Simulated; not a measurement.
# Single-point calculation, with input and output: H

H (P1, 4 atoms in the cell), computed with DFT, PBEsol, plane waves, PAW, no spin polarisation.

The structure derives from a Materials Project entry. Figures and captions count atoms from 1; the log counts them from 0 in places.

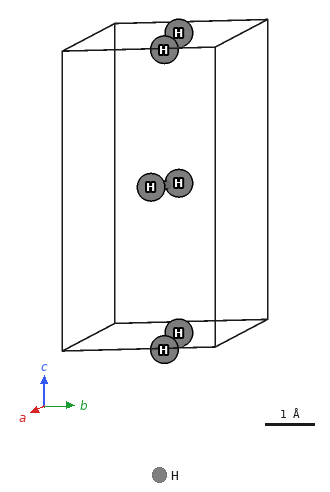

The structure as given in the input (ball-and-stick view of the cell of the calculation, seen slightly off an axis).

## The input
```yaml
crystal:
  lattice:
    - [1.64853186, -2.73168823, 0.0]
    - [1.64853186, 2.73168823, 0.0]
    - [0.0, 0.0, 6.31376862]
  atoms:
    - { symbol: H, position: [0.5854936326, 0.5258296633, 0.9594786396] }
    - { symbol: H, position: [0.4321915, 0.5678085, 0.00048505] }
    - { symbol: H, position: [0.4321915, 0.5678085, 0.49951495] }
    - { symbol: H, position: [0.5678085, 0.4321915, 0.50048505] }
basis:
  ecutwfc: 420
  xc_grid: 2
kpoints:
  mp_grid: { grid: [8, 8, 4] }
hamiltonian:
  xc: pbesol
scf:
  occupations: { method: gaussian, width: 0.02 }
output:
  forces: true
  eigenvalues: true
  stress: true
```

Run on 1 thread of an Arm (aarch64) CPU, shared host.

Launched with:
```bash
dft run input.yaml --threads 1 --pin off --max-ram 1331MiB --backend cpu --events-out ev --progress --plain --runs-dir out
```

## Log
```
Engine: dft, aarch64-unknown-linux-gnu
Pseudopotentials: kind: paw
Pseudopotential: H, paw, valence charge 1, recommended cutoff 420 eV (normal), H.paw
Functional definition: PBEsol
  exchange = pbesol_x
  correlation = pbesol_c
Crystal: 4 atoms, lattice volume = 56.865 Å³
Basis set: ecut = 420 eV, 1113 PW (Γ), exchange–correlation on 48×48×90 points (8 copies of the dense FFT grid, shifted against one another)
Bands: 6, of which v1, the nominal top of the filled ones, is band 2 counted from 1 (1 counted from 0)
Symmetry: 1 space group operations
Space group: P1 (ITA 1), of the structure as read, at distance tolerance 3.8e-5 Å
k-points: 132 of 256 (time reversal used)
Non-local potential: H, projectors of the file, l = 0: 2, l = 1: 1
PAW form: soft (Blöchl's): semilocal exchange-correlation on the pseudo side does not see the compensation charge
PAW one-centre angular grid: H, 110 points (default); XC on 64 Gauss nodes
Initial density: superposition of atomic densities (neutral atoms: chi_scale 0, normalization atom), corrected by the library's trained network
Initial wavefunctions: pseudopotential atomic-orbital guess
Functional: x = pbesol(κ = 0.804, μ = 0.12345679012345678), c = pbesol(β = 0.046)
SCF iter   1: F=—  HF=-62.016412 eV  |F-HF|=—  |Δ(HF+E_count)|=         —  Δρ=3.21e-3  dr2=4.11e-3  ethr=1.77e-3  ⟨swp⟩=3.6  Hψ=6401  notcnv=0
preconditioner: auto → none  [insulator: Δε(μ)=8.649 eV  Ē_g=13.326 eV  σ=0.020 eV  W_gap=1.00  n_scr=2 (ndim 8)  ℏωp=9.8 eV  f_vac=0.163  D(μ)=0.00/eV (n_scr^D=0)  ε∞_Penn≈1.5]
SCF iter   2: F=—  HF=-62.014993 eV  |F-HF|=—  |Δ(HF+E_count)|=   1.42e-3  Δρ=1.07e-3  dr2=4.46e-4  ethr=1.03e-4  ⟨swp⟩=2.2  Hψ=2405  notcnv=0
SCF iter   3: F=—  HF=-62.015122 eV  |F-HF|=—  |Δ(HF+E_count)|=   1.29e-4  Δρ=1.12e-4  dr2=3.43e-6  ethr=1.12e-5  ⟨swp⟩=2.4  Hψ=1485  notcnv=0
SCF iter   4: F=—  HF=-62.015149 eV  |F-HF|=—  |Δ(HF+E_count)|=   2.74e-5  Δρ=1.27e-5  dr2=5.70e-8  ethr=8.57e-8  ⟨swp⟩=2.2  Hψ=1496  notcnv=0
iter 5 did not close the SCF: its close was put off for the readings that it lacked (scf_convergence_deferred on its scf_iter line)
SCF iter   5: F=-62.015149 eV  HF=-62.015149 eV  |F-HF|=3.04e-9  |Δ(HF+E_count)|=   3.54e-8  Δρ=2.63e-6  dr2=2.25e-9  ethr=1.42e-9  ⟨swp⟩=2.1  Hψ=1017  notcnv=0
SCF iter   6: F=-62.015149 eV  HF=-62.015149 eV  |F-HF|=3.24e-11  |Δ(HF+E_count)|=   3.49e-9  Δρ=1.68e-7  dr2=7.69e-12  ethr=5.61e-11  ⟨swp⟩=1.1  Hψ=2254  notcnv=0
SCF 1 converged in 6 iterations: F = -62.015149 eV  dr2 = 7.69e-12
  greatest PAW one-centre occupation: 0.428 electrons in one spin orbital (limit 2), on the H atom at site 1 (counted from 0), in its partial waves of l = 0
SCF converged after 6 iterations
Free energy (F): -62.015149 eV
Harris-Foulkes:  -62.015149 eV  (|F-HF|=3.24e-11)
Internal energy: -62.015149 eV  (E = F + TS)
E sigma→0 (E₀):  -62.015149 eV
Fermi energy:    -4.110997 eV
--- Per-component energies (eV) ---
  E_band       = -37.317148
  E_kinetic    = 56.166834
  E_local      = -103.652166  (includes V_loc(G=0)·N_el)
  E_nonlocal   = 7.432788
  E_hartree    = 25.549859
  E_xc         = -34.964344
  E_vxc        = -45.292152  (∫ρ·V_xc dr)
  E_paw        = -2.432545  (= ΣΔE_a)
  E_vpaw       = -3.066415  (= ΣTr[D̂ρ^β])
  E_aug_tail   = -0.005764  (compensation charges beyond the density's cutoff)
  E_ewald      = -10.109813
  E_smearing   = -0.000000  (= −TS)
  E_closure    = -0.000000  (closes the sum)
  Σ components = -62.015149   (vs F -62.015149, Δ=0.00e0)
--- Forces (eV/Å), atoms counted from 1 ---
  atom   1  H      2.16190323    -6.28766984    -3.05643978
  atom   2  H     -2.16149192     6.28907589     3.06643831
  atom   3  H      0.00043021     0.62634766    -0.00791509
  atom   4  H     -0.00084094    -0.62775440    -0.00208786
  max |Σ_I F_I| component: 4.42e-6 eV/Å
--- Stress (GPa, compression-positive) ---
        1.228085      -3.257460      -1.577015
       -3.257460      10.825835       4.596481
       -1.577015       4.596481       2.385513
  P = ⅓ Tr σ = 4.8131 GPa (48.131 kbar)
--- Band table (eV; the first three rows and the last of 132) ---
  k-point 0: bands = ["-10.4568", "-9.6854", "0.9156", "3.8433", "8.2607", "8.7001"]
  k-point 1: bands = ["-10.3858", "-9.7788", "1.3171", "3.4192", "8.1426", "8.7296"]
  k-point 2: bands = ["-10.2836", "-9.9025", "2.1832", "2.5126", "7.9980", "8.7182"]
  k-point 131: bands = ["-9.2509", "-8.5728", "0.6084", "1.7708", "6.3198", "6.5563"]
```

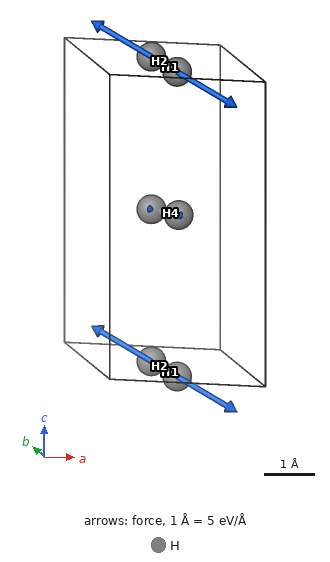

Forces on the atoms as blue arrows (ball-and-stick view of the cell of the calculation, seen slightly off an axis; atoms are numbered from 1 in the order of the input). The largest act on H1, H2 (7.32 eV/Å). The geometry is not a stationary point of this energy.

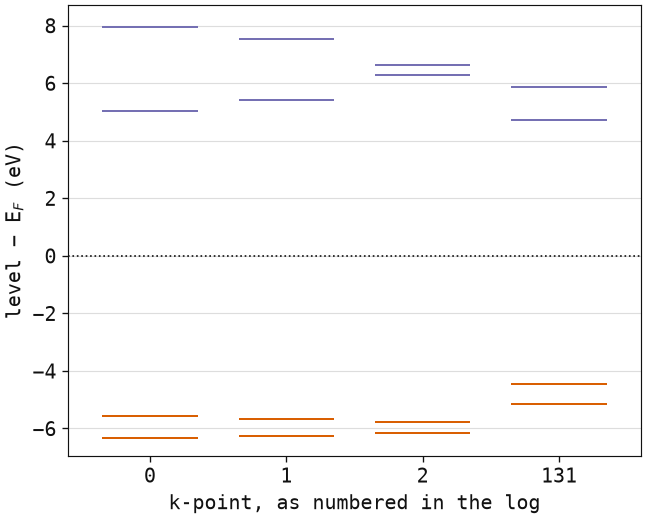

Kohn–Sham levels near the Fermi level (dotted) at the few k-points that the log prints; levels within 0.02 eV of each other stand side by side. Among these points the highest filled and lowest empty levels are 9.18 eV apart; the gap on the full mesh, 8.75 eV, has an edge at a point that isn't printed.

## Summary

```tsv
quantity	value
outcome	converged
space group (tolerance 0.01 Å)	P1 (1)
electrons treated	4
free energy	−62.0151 eV
Fermi energy	−4.111 eV
gap on the k-point mesh	8.75 eV
pressure	4.81 GPa
largest force (length of the vector)	7.323 eV/Å
wall time	3.9 s
peak memory	0.33 GiB
```

## Notes

Settings chosen away from the usual ones: basis.xc_grid set to 2.
